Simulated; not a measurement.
# Ti2Ga: which structure is lowest, part 2 of 4

Which of 2 starting structures gives the lowest energy for Ti2Ga? Each is relaxed alike.

DFT PBE, scalar-relativistic, plane waves, PAW.

## (3) Relaxing cell and atoms (candidate A)

input.yaml

```yaml
crystal:
  lattice:
    - [4.5099980207, 0.0, 0.0]
    - [-2.2549990103, 3.9057728569, 0.0]
    - [0.0, 0.0, 5.5]
  atoms:
    - { symbol: Ti, position: [0.3333333333, 0.6666666667, 0.75] }
    - { symbol: Ti, position: [0.6666666667, 0.3333333333, 0.25] }
    - { symbol: Ti, position: [0.0, 0.0, 0.0] }
    - { symbol: Ti, position: [0.0, 0.0, 0.5] }
    - { symbol: Ga, position: [0.3333333333, 0.6666666667, 0.25] }
    - { symbol: Ga, position: [0.6666666667, 0.3333333333, 0.75] }
basis:
  ecutwfc: 420
kpoints:
  mp_grid: { grid: [12, 12, 8] }
hamiltonian:
  xc: pbe
scf:
  occupations: { method: gaussian, width: 0.1 }
output:
  forces: true
  stress: true
  eigenvalues: true
  write_density: true
  write_potential: true
  elf: true
  volumetric_format: npy
relax:
  adjacent_minimum: "off"
  f_tol: 0.01
  max_steps: 80
  cell: { stress_tol: 0.05 }
```

Command:

```
dft run input.yaml --threads 1 --pin off --max-ram 2560MiB --backend cpu --events-out ev --progress --plain --runs-dir out
```

The log of the run:

```text
Warning: RAYON_NUM_THREADS=1 ignored (pool sized by the plan → 1); use --threads N
Engine: dft, aarch64-unknown-linux-gnu
Pseudopotentials: kind: paw
Pseudopotential: Ti, paw, valence charge 12, recommended cutoff 420 eV (normal), Ti.paw
Pseudopotential: Ga, paw, valence charge 13, recommended cutoff 420 eV (normal), Ga.paw
Functional definition: PBE
  parameter kappa = 0.804
  parameter beta = 0.06672455060314922
  exchange = pbe_x(kappa = kappa, mu = beta*pi^2/3)
  correlation = pbe_c(beta = beta)
Crystal: 6 atoms, lattice volume = 96.883 Å³
Basis set: ecut = 420 eV, 1873 PW (Γ), exchange–correlation on 64×64×80 points (8 copies of the dense FFT grid, shifted against one another)
Bands: 45, of which v1, the nominal top of the filled ones, is band 37 counted from 1 (36 counted from 0)
Symmetry: 24 space group operations
Space group: P63/mmc (ITA 194), of the structure as read, at distance tolerance 4.6e-5 Å
k-points: 95 of 1152
Non-local potential: Ti, projectors of the file, l = 0: 3, l = 1: 2, l = 2: 3, l = 3: 1
Non-local potential: Ga, projectors of the file, l = 0: 2, l = 1: 2, l = 2: 3, l = 3: 1
PAW form: soft (Blöchl's): semilocal exchange-correlation on the pseudo side does not see the compensation charge
PAW one-centre angular grid: Ti, 590 points (default); XC on 64 Gauss nodes
PAW one-centre angular grid: Ga, 590 points (default); XC on 64 Gauss nodes
Initial density: superposition of atomic densities (neutral atoms: chi_scale 0, normalization atom), corrected by the library's trained network
Initial wavefunctions: pseudopotential atomic-orbital guess
Functional: x = pbe(κ = 0.804, μ = 0.2195149727645171), c = pbe(β = 0.06672455060314922)
SCF iter   1: F=—  HF=-17567.148977 eV  |F-HF|=—  |Δ(HF+E_count)|=         —  Δρ=8.06e-3  dr2=9.96e-2  ethr=1.77e-3  ⟨swp⟩=5.9  Hψ=16896  notcnv=0
preconditioner: auto → Kerker (q_TF=auto, 2.608 Å⁻¹)  [metal: Δε(μ)=0.012 eV  Ē_g=9.353 eV  σ=0.100 eV  W_gap=0.07  n_scr=22 (ndim 8)  ℏωp=24.4 eV  f_vac=0.000  D(μ)=6.85/eV (n_scr^D=72)]
SCF iter   2: F=—  HF=-17567.142175 eV  |F-HF|=—  |Δ(HF+E_count)|=   6.80e-3  Δρ=3.27e-3  dr2=1.47e-2  ethr=1.35e-4  ⟨swp⟩=1.0  Hψ=5035  notcnv=0  defer=1
SCF iter   3: F=—  HF=-17567.141573 eV  |F-HF|=—  |Δ(HF+E_count)|=   6.01e-4  Δρ=6.94e-4  dr2=2.47e-4  ethr=1.98e-5  ⟨swp⟩=2.0  Hψ=4643  notcnv=0  defer=1
SCF iter   4: F=—  HF=-17567.141630 eV  |F-HF|=—  |Δ(HF+E_count)|=   5.62e-5  Δρ=3.21e-4  dr2=6.12e-5  ethr=3.34e-7  ⟨swp⟩=2.0  Hψ=6031  notcnv=0  defer=1
SCF iter   5: F=—  HF=-17567.141519 eV  |F-HF|=—  |Δ(HF+E_count)|=   1.11e-4  Δρ=8.20e-5  dr2=4.70e-6  ethr=8.27e-8  ⟨swp⟩=2.0  Hψ=5735  notcnv=0  defer=1
SCF iter   6: F=—  HF=-17567.141519 eV  |F-HF|=—  |Δ(HF+E_count)|=   2.15e-7  Δρ=2.75e-5  dr2=5.83e-7  ethr=6.35e-9  ⟨swp⟩=2.0  Hψ=6092  notcnv=0  defer=1
SCF iter   7: F=-17567.141519 eV  HF=-17567.141519 eV  |F-HF|=1.59e-8  |Δ(HF+E_count)|=   4.89e-9  Δρ=8.69e-6  dr2=5.79e-8  ethr=1.35e-10  ⟨swp⟩=12.7  Hψ=27261  notcnv=0
SCF 1 converged in 7 iterations: F = -17567.141519 eV  dr2 = 5.79e-8
relax step   1: F+E_penalty+E_count = -17567.14151904 eV  Δ(F+E_penalty+E_count) = +0.000e0 eV  max|allowed force component| = 3.547e-17 eV/Å  Δτ_max = 0.0000 Å  P = +0.505 GPa  Ω = 96.883 Å³  (7 SCF iters, dr2 threshold 1.00e-7 eV, accepted)
Crystal: 6 atoms, lattice volume = 97.465 Å³
Basis set: ecut = 420 eV, 1885 PW (Γ), exchange–correlation on 64×64×80 points (8 copies of the dense FFT grid, shifted against one another)
Initial density: handed on by an earlier stage of this run
Initial wavefunctions: those handed on with the density
iter 1 solved again at ethr=2.64e-6 eV; its pass at ethr=3.10e-3 eV (dr2=1.95e-3 eV) is discarded
SCF iter   1: F=—  HF=-17567.145765 eV  |F-HF|=—  |Δ(HF+E_count)|=         —  Δρ=1.38e-3  dr2=2.08e-3  ethr=2.64e-6  ⟨swp⟩=2.1  Hψ=20965  notcnv=0
preconditioner: auto → Kerker (q_TF=auto, 2.606 Å⁻¹)  [metal: Δε(μ)=0.010 eV  Ē_g=9.336 eV  σ=0.100 eV  W_gap=0.06  n_scr=22 (ndim 8)  ℏωp=24.4 eV  f_vac=0.000  D(μ)=7.40/eV (n_scr^D=84)]
SCF iter   2: F=—  HF=-17567.145493 eV  |F-HF|=—  |Δ(HF+E_count)|=   2.72e-4  Δρ=6.92e-4  dr2=5.13e-4  ethr=2.64e-6  ⟨swp⟩=1.6  Hψ=4378  notcnv=0
SCF iter   3: F=—  HF=-17567.145317 eV  |F-HF|=—  |Δ(HF+E_count)|=   1.76e-4  Δρ=1.96e-4  dr2=4.18e-5  ethr=6.93e-7  ⟨swp⟩=2.5  Hψ=5910  notcnv=0
SCF iter   4: F=—  HF=-17567.145306 eV  |F-HF|=—  |Δ(HF+E_count)|=   1.17e-5  Δρ=1.12e-4  dr2=8.26e-6  ethr=5.66e-8  ⟨swp⟩=2.0  Hψ=6047  notcnv=0
iter 5 did not close the SCF: its close was put off for the readings that it lacked (scf_convergence_deferred on its scf_iter line)
SCF iter   5: F=-17567.145299 eV  HF=-17567.145299 eV  |F-HF|=1.52e-7  |Δ(HF+E_count)|=   6.44e-6  Δρ=2.54e-5  dr2=4.42e-7  ethr=1.12e-8  ⟨swp⟩=2.0  Hψ=6162  notcnv=0
SCF iter   6: F=-17567.145299 eV  HF=-17567.145299 eV  |F-HF|=7.20e-9  |Δ(HF+E_count)|=   3.74e-8  Δρ=5.16e-6  dr2=1.76e-8  ethr=5.97e-10  ⟨swp⟩=6.5  Hψ=26679  notcnv=0
SCF 2 converged in 6 iterations: F = -17567.145299 eV  dr2 = 1.76e-8
relax step   2: F+E_penalty+E_count = -17567.14529927 eV  Δ(F+E_penalty+E_count) = -3.780e-3 eV  max|allowed force component| = 1.156e-17 eV/Å  Δτ_max = 0.0000 Å  P = -0.320 GPa  Ω = 97.465 Å³  energy of the carried Pulay correction = -1.097e-4 eV  (6 SCF iters, dr2 threshold 6.00e-7 eV, accepted)
Crystal: 6 atoms, lattice volume = 97.173 Å³
iter 1 solved again at ethr=5.96e-8 eV; its pass at ethr=3.10e-3 eV (dr2=4.41e-5 eV) is discarded
SCF iter   1: F=—  HF=-17567.145694 eV  |F-HF|=—  |Δ(HF+E_count)|=         —  Δρ=1.91e-4  dr2=4.99e-5  ethr=5.96e-8  ⟨swp⟩=2.0  Hψ=19999  notcnv=0
preconditioner: auto → Kerker (q_TF=auto, 2.607 Å⁻¹)  [metal: Δε(μ)=0.001 eV  Ē_g=9.330 eV  σ=0.100 eV  W_gap=0.01  n_scr=22 (ndim 8)  ℏωp=24.4 eV  f_vac=0.000  D(μ)=7.34/eV (n_scr^D=84)]
SCF iter   2: F=—  HF=-17567.145616 eV  |F-HF|=—  |Δ(HF+E_count)|=   7.83e-5  Δρ=8.39e-5  dr2=1.15e-5  ethr=5.96e-8  ⟨swp⟩=2.0  Hψ=5415  notcnv=0
SCF iter   3: F=—  HF=-17567.145613 eV  |F-HF|=—  |Δ(HF+E_count)|=   3.50e-6  Δρ=4.79e-5  dr2=2.96e-6  ethr=1.55e-8  ⟨swp⟩=2.0  Hψ=5601  notcnv=0
iter 4 did not close the SCF: its close was put off for the readings that it lacked (scf_convergence_deferred on its scf_iter line)
SCF iter   4: F=-17567.145611 eV  HF=-17567.145611 eV  |F-HF|=3.99e-8  |Δ(HF+E_count)|=   1.22e-6  Δρ=1.46e-5  dr2=1.80e-7  ethr=4.00e-9  ⟨swp⟩=2.0  Hψ=6032  notcnv=0
iter 5 did not close the SCF: its close was put off for the readings that it lacked (scf_convergence_deferred on its scf_iter line)
SCF iter   5: F=-17567.145611 eV  HF=-17567.145611 eV  |F-HF|=8.62e-9  |Δ(HF+E_count)|=   4.35e-8  Δρ=4.31e-6  dr2=1.33e-8  ethr=2.43e-10  ⟨swp⟩=2.0  Hψ=6303  notcnv=0
SCF iter   6: F=-17567.145611 eV  HF=-17567.145611 eV  |F-HF|=1.96e-10  |Δ(HF+E_count)|=   1.95e-9  Δρ=8.46e-7  dr2=5.18e-10  ethr=1.80e-11  ⟨swp⟩=5.1  Hψ=22672  notcnv=0
SCF 3 converged in 6 iterations: F = -17567.145611 eV  dr2 = 5.18e-10
relax step   3: F+E_penalty+E_count = -17567.14561140 eV  Δ(F+E_penalty+E_count) = -3.121e-4 eV  max|allowed force component| = 2.698e-17 eV/Å  Δτ_max = 0.0000 Å  P = +0.038 GPa  Ω = 97.173 Å³  energy of the carried Pulay correction = -5.464e-5 eV  (6 SCF iters, dr2 threshold 3.02e-7 eV, accepted)
Crystal: 6 atoms, lattice volume = 97.206 Å³
iter 1 solved again at ethr=4.67e-9 eV; its pass at ethr=3.10e-3 eV (dr2=3.46e-6 eV) is discarded
SCF iter   1: F=—  HF=-17567.145682 eV  |F-HF|=—  |Δ(HF+E_count)|=         —  Δρ=5.03e-5  dr2=3.78e-6  ethr=4.67e-9  ⟨swp⟩=2.2  Hψ=19682  notcnv=0
preconditioner: auto → Kerker (q_TF=auto, 2.607 Å⁻¹)  [metal: Δε(μ)=0.001 eV  Ē_g=9.334 eV  σ=0.100 eV  W_gap=0.01  n_scr=22 (ndim 8)  ℏωp=24.4 eV  f_vac=0.000  D(μ)=7.34/eV (n_scr^D=84)]
SCF iter   2: F=—  HF=-17567.145612 eV  |F-HF|=—  |Δ(HF+E_count)|=   7.05e-5  Δρ=2.14e-5  dr2=6.67e-7  ethr=4.67e-9  ⟨swp⟩=1.6  Hψ=4361  notcnv=0
SCF iter   3: F=—  HF=-17567.145612 eV  |F-HF|=—  |Δ(HF+E_count)|=   1.05e-7  Δρ=8.73e-6  dr2=8.33e-8  ethr=9.01e-10  ⟨swp⟩=2.0  Hψ=6044  notcnv=0
SCF iter   4: F=—  HF=-17567.145612 eV  |F-HF|=—  |Δ(HF+E_count)|=   3.44e-8  Δρ=3.47e-6  dr2=1.21e-8  ethr=1.13e-10  ⟨swp⟩=2.0  Hψ=5987  notcnv=0
iter 5 did not close the SCF: its close was put off for the readings that it lacked (scf_convergence_deferred on its scf_iter line)
SCF iter   5: F=-17567.145612 eV  HF=-17567.145612 eV  |F-HF|=4.91e-10  |Δ(HF+E_count)|=   2.46e-9  Δρ=1.05e-6  dr2=9.70e-10  ethr=1.63e-11  ⟨swp⟩=2.0  Hψ=6048  notcnv=0
SCF iter   6: F=-17567.145612 eV  HF=-17567.145612 eV  |F-HF|=4.00e-11  |Δ(HF+E_count)|=  8.37e-11  Δρ=2.06e-7  dr2=5.17e-11  ethr=1.31e-12  ⟨swp⟩=4.2  Hψ=21214  notcnv=0
SCF 4 converged in 6 iterations: F = -17567.145612 eV  dr2 = 5.17e-11
relax step   4: F+E_penalty+E_count = -17567.14561168 eV  Δ(F+E_penalty+E_count) = -2.852e-7 eV  max|allowed force component| = 5.166e-17 eV/Å  Δτ_max = 0.0000 Å  P = -0.000 GPa  Ω = 97.206 Å³  energy of the carried Pulay correction = -6.092e-5 eV  (6 SCF iters, accepted)
Initial wavefunctions: pseudopotential atomic-orbital guess (no wavefunctions were taken with the density)
iter 1 solved again at ethr=7.71e-8 eV; its pass at ethr=3.10e-3 eV (dr2=5.71e-5 eV) is discarded
SCF iter   1: F=—  HF=-17567.145633 eV  |F-HF|=—  |Δ(HF+E_count)|=         —  Δρ=2.16e-4  dr2=9.44e-7  ethr=7.71e-8  ⟨swp⟩=3.0  Hψ=26321  notcnv=0
preconditioner: auto → Kerker (q_TF=auto, 2.607 Å⁻¹)  [metal: Δε(μ)=0.001 eV  Ē_g=9.333 eV  σ=0.100 eV  W_gap=0.01  n_scr=22 (ndim 8)  ℏωp=24.4 eV  f_vac=0.000  D(μ)=7.34/eV (n_scr^D=84)]
SCF iter   2: F=—  HF=-17567.145641 eV  |F-HF|=—  |Δ(HF+E_count)|=   8.21e-6  Δρ=1.10e-4  dr2=2.45e-7  ethr=1.28e-9  ⟨swp⟩=1.2  Hψ=4294  notcnv=0
SCF iter   3: F=—  HF=-17567.145668 eV  |F-HF|=—  |Δ(HF+E_count)|=   2.71e-5  Δρ=1.98e-6  dr2=1.47e-9  ethr=3.32e-10  ⟨swp⟩=2.3  Hψ=6365  notcnv=0
SCF iter   4: F=—  HF=-17567.145668 eV  |F-HF|=—  |Δ(HF+E_count)|=   1.08e-9  Δρ=5.09e-7  dr2=1.97e-10  ethr=1.98e-12  ⟨swp⟩=2.0  Hψ=6236  notcnv=0
iter 5 did not close the SCF: its close was put off for the readings that it lacked (scf_convergence_deferred on its scf_iter line)
SCF iter   5: F=-17567.145668 eV  HF=-17567.145668 eV  |F-HF|=0.00e0  |Δ(HF+E_count)|=  2.91e-11  Δρ=1.49e-7  dr2=1.85e-11  ethr=1.00e-12  ⟨swp⟩=1.0  Hψ=4275  notcnv=0
SCF iter   6: F=-17567.145668 eV  HF=-17567.145668 eV  |F-HF|=3.64e-12  |Δ(HF+E_count)|=  3.64e-12  Δρ=3.27e-8  dr2=6.79e-13  ethr=1.00e-12  ⟨swp⟩=4.2  Hψ=17706  notcnv=0
SCF 5 converged in 6 iterations: F = -17567.145668 eV  dr2 = 6.79e-13
relax step   5: F+E_penalty+E_count = -17567.14566796 eV  Δ(F+E_penalty+E_count) = -5.628e-5 eV  max|allowed force component| = 5.937e-17 eV/Å  Δτ_max = 0.0000 Å  P = -0.000 GPa  Ω = 97.206 Å³  stress off target by 7.42e-4 GPa  SCF on the basis re-selected at this cell (its energy is not comparable with the rows above)  (6 SCF iters)
basis re-selected at this cell: Δ(F+E_penalty+E_count) = -5.628e-5 eV, ΔP = -0.000 GPa vs the last step (what re-selecting the basis moved, of the pressure what is left beyond the Pulay correction that the steps carried, after the strain that the cell walked since its last selection, with what the two solves' SCF thresholds leave and, on support functions, any second-order correction that the steps lacked; it is no measure of the basis error at this ecutwfc). This SCF's stress stands 7.42e-4 GPa from its target on what of the cell is left free (relax.cell.stress_tol is 5.00e-2 GPa) and its largest allowed force component is 5.94e-17 eV/Å (relax.f_tol is 1.00e-2 eV/Å): within both
SCF converged after 6 iterations
Free energy (F): -17567.145668 eV
Harris-Foulkes:  -17567.145668 eV  (|F-HF|=3.64e-12)
Internal energy: -17567.108981 eV  (E = F + TS)
E sigma→0 (E₀):  -17567.127324 eV
Entropy (-TS):   -0.036687 eV (-6.115 meV/atom)
Fermi energy:    13.277965 eV
--- Per-component energies (eV) ---
  E_band       = -592.858630
  E_kinetic    = 1325.199904
  E_local      = -6473.669436  (includes V_loc(G=0)·N_el)
  E_nonlocal   = 877.634121
  E_hartree    = 2891.637720
  E_xc         = -531.779522
  E_vxc        = -608.718713  (∫ρ·V_xc dr)
  E_paw        = -8162.801290  (= ΣΔE_a)
  E_vpaw       = -1496.580153  (= ΣTr[D̂ρ^β])
  E_aug_tail   = 0.000194  (compensation charges beyond the density's cutoff)
  E_ewald      = -7493.330671
  E_smearing   = -0.036687  (= −TS)
  E_closure    = 0.000000  (closes the sum)
  Σ components = -17567.145668   (vs F -17567.145668, Δ=0.00e0)
--- Forces (eV/Å), atoms counted from 1 ---
  atom   1  Ti     0.00000000     0.00000000     0.00000000
  atom   2  Ti    -0.00000000    -0.00000000     0.00000000
  atom   3  Ti    -0.00000000     0.00000000    -0.00000000
  atom   4  Ti    -0.00000000     0.00000000     0.00000000
  atom   5  Ga     0.00000000     0.00000000     0.00000000
  atom   6  Ga    -0.00000000    -0.00000000     0.00000000
  max |Σ_I F_I| component: 4.63e-18 eV/Å
--- Stress (GPa, compression-positive) ---
       -0.000742      -0.000000       0.000000
       -0.000000      -0.000742       0.000000
        0.000000       0.000000       0.000175
  P = ⅓ Tr σ = -0.0004 GPa (-0.004 kbar)
--- Band table (eV; the first three rows and the last of 95) ---
  k-point 0: bands = ["-43.3666", "-43.3401", "-43.2253", "-43.1662", "-19.7924", "-19.7164", "-19.7164", "-19.7012", "-19.6691", "-19.6140", "-19.6140", "-19.4521", "-19.4521", "-19.4065", "-19.4065", "-19.1775", "-0.8034", "-0.8033", "-0.7787", "-0.7787", "-0.7601", "-0.7601", "-0.7550", "-0.7550", "-0.7238", "-0.7238", "4.5459", "7.7146", "10.1603", "10.7751", "10.7751", "12.0562", "12.1940", "12.1940", "12.4287", "12.4287", "12.7163", "12.7163", "14.7105", "14.7105", "15.0199", "15.7174", "15.7635", "15.7635", "15.8500"]
  k-point 1: bands = ["-43.3653", "-43.3409", "-43.2233", "-43.1687", "-19.7717", "-19.7129", "-19.7129", "-19.6983", "-19.6709", "-19.6187", "-19.6187", "-19.4496", "-19.4496", "-19.4078", "-19.4078", "-19.2014", "-0.8011", "-0.8009", "-0.7775", "-0.7775", "-0.7606", "-0.7606", "-0.7540", "-0.7540", "-0.7249", "-0.7249", "4.6299", "7.5102", "10.3027", "10.7977", "10.7977", "11.9646", "11.9646", "12.1211", "12.6242", "12.6242", "12.7308", "12.7308", "14.7812", "14.7812", "14.8273", "15.7273", "15.7686", "15.7686", "15.8276"]
  k-point 2: bands = ["-43.3617", "-43.3431", "-43.2177", "-43.1758", "-19.7229", "-19.7029", "-19.7029", "-19.6792", "-19.6757", "-19.6314", "-19.6314", "-19.4431", "-19.4431", "-19.4117", "-19.4117", "-19.2691", "-0.7956", "-0.7953", "-0.7745", "-0.7745", "-0.7622", "-0.7622", "-0.7509", "-0.7509", "-0.7280", "-0.7280", "4.8777", "7.0120", "10.6634", "10.8664", "10.8664", "11.6577", "11.6577", "12.2415", "12.7754", "12.7754", "12.8233", "12.8233", "14.4040", "14.9768", "14.9768", "15.5574", "15.7730", "15.7730", "15.7835"]
  k-point 94: bands = ["-43.3420", "-43.3420", "-43.2071", "-43.2071", "-19.7757", "-19.7757", "-19.6724", "-19.6724", "-19.6357", "-19.6357", "-19.4921", "-19.4921", "-19.4281", "-19.4281", "-19.3709", "-19.3709", "-0.7816", "-0.7816", "-0.7719", "-0.7719", "-0.7663", "-0.7663", "-0.7531", "-0.7531", "-0.7440", "-0.7440", "7.1797", "7.1797", "9.7698", "9.7698", "10.5935", "10.5935", "12.1247", "12.1247", "13.2784", "13.2784", "13.2954", "13.2954", "13.8272", "13.8272", "14.5017", "14.5017", "15.2442", "15.2442", "15.4539"]
--- Relaxed structure (4 steps of the walk, 4 accepted, 1 SCFs on fresh bases) ---
  F+E_penalty+E_count = -17567.14566796 eV   max|allowed force component| = 5.937e-17 eV/Å   (the final SCF, on the basis selected at the relaxed cell)
  cell:  # Å, volume = 97.2063 Å³
    - [4.530245516048201, -2.8997305928316663e-11, 0.0]
    - [-2.2651227579989888, 3.9233077022927847, 0.0]
    - [0.0, 0.0, 5.469154193685703]
  atoms:
    - { symbol: Ti, position: [0.3333333333333333, 0.6666666666666666, 0.75] }
    - { symbol: Ti, position: [0.6666666666666667, 0.33333333333333337, 0.25] }
    - { symbol: Ti, position: [-2.4639371732565226e-35, -5.402358404131374e-35, -1.4286412150599761e-36] }
    - { symbol: Ti, position: [-4.6039308453343807e-35, -5.411989230261288e-35, 0.5] }
    - { symbol: Ga, position: [0.3333333333333333, 0.6666666666666666, 0.25] }
    - { symbol: Ga, position: [0.6666666666666667, 0.33333333333333337, 0.75] }
```

It took 2.2 min on 1 thread of Arm Neoverse V2, shared host; peak memory 0.59 GiB.

Relaxation path:

```csv
step,energy from step 1 (eV/cell),largest force component (eV/Å),pressure (GPa),volume (Å³)
1,0.0000,0.0000,0.51,96.88
2,-0.0038,0.0000,-0.32,97.46
3,-0.0041,0.0000,0.04,97.17
4,-0.0041,0.0000,0.00,97.21
5,-0.0041,0.0000,0.00,97.21
```

Step 1 is the start. Step 5 repeats the geometry before it on a plane-wave basis chosen anew for that cell, so its energy need not be comparable with the rows above.

|  | before | after | change |
| --- | --- | --- | --- |
| a (Å) | 4.510 | 4.530 | +0.4 % |
| b (Å) | 4.510 | 4.530 | +0.4 % |
| c (Å) | 5.500 | 5.469 | -0.6 % |
| volume (Å³/atom) | 16.15 | 16.20 | +0.3 % |
| shortest distance (Å) | 2.604 | 2.616 | +0.4 % |
| space group (0.01 Å) | P6_3/mmc | P6_3/mmc | same |

The run keeps the 24 symmetry operations of the start, so it could not have lowered the symmetry.

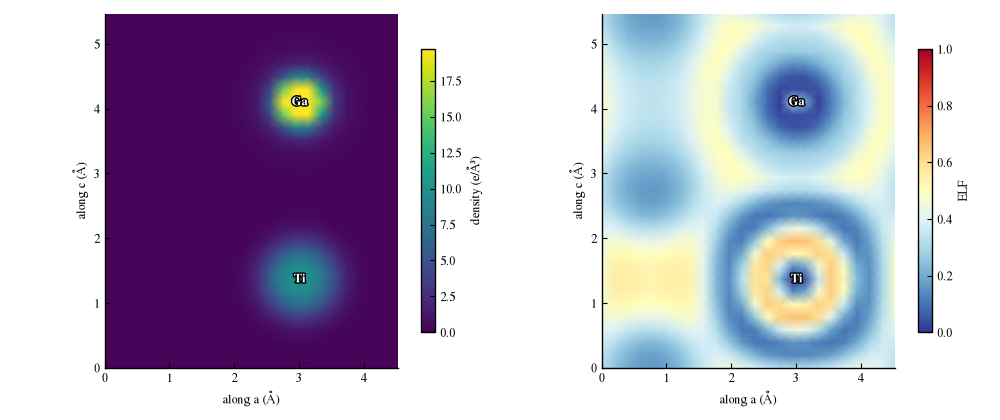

Density (left) and ELF (right) in a lattice plane of the grid's cell (edges 4.53 and 5.47 Å, at 0.333 of the third edge), which holds Ti and Ga. Only atoms in the plane are labelled; the density scale stops at 19.72 e/Å³. Both are smooth fields of the valence electrons: close to the nuclei they are not physical.

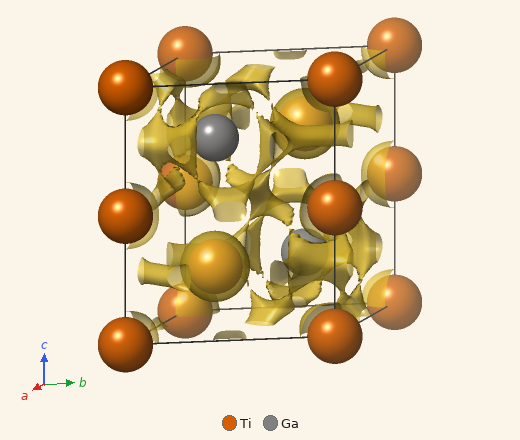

Surface of ELF = 0.51, drawn in one cell.

Maxima of ELF outside the ion cores: 0.58 beside Ga, off the lines to its neighbours, 1.5 Å from Ga; 0.57 between the atoms, 1.6 Å from Ti.

## (4) Candidate B: cadmium chloride type (R-3m, No. 166)

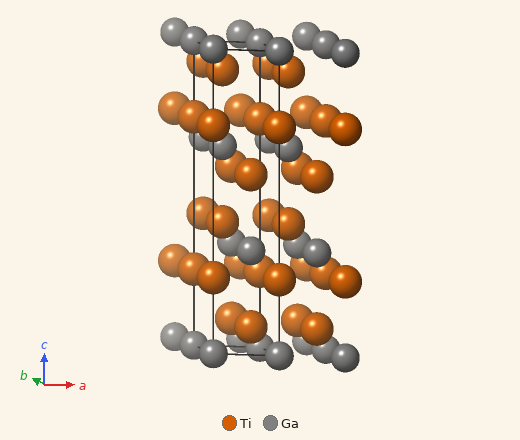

The start of candidate B, seen slightly off an axis (titanium orange, gallium grey); 2×2×1 cells, with atoms on the faces drawn twice.

```xyz
3
Lattice="1.6767 0.9681 5.0641 -1.6767 0.9681 5.0641 0.0000 -1.9361 5.0641" Properties=species:S:1:pos:R:3 pbc="T T T"
Ti    0.0000    0.0000   11.3943
Ti    0.0000    0.0000    3.7981
Ga    0.0000    0.0000    0.0000
```

(Part 2 of 4 ends here.)
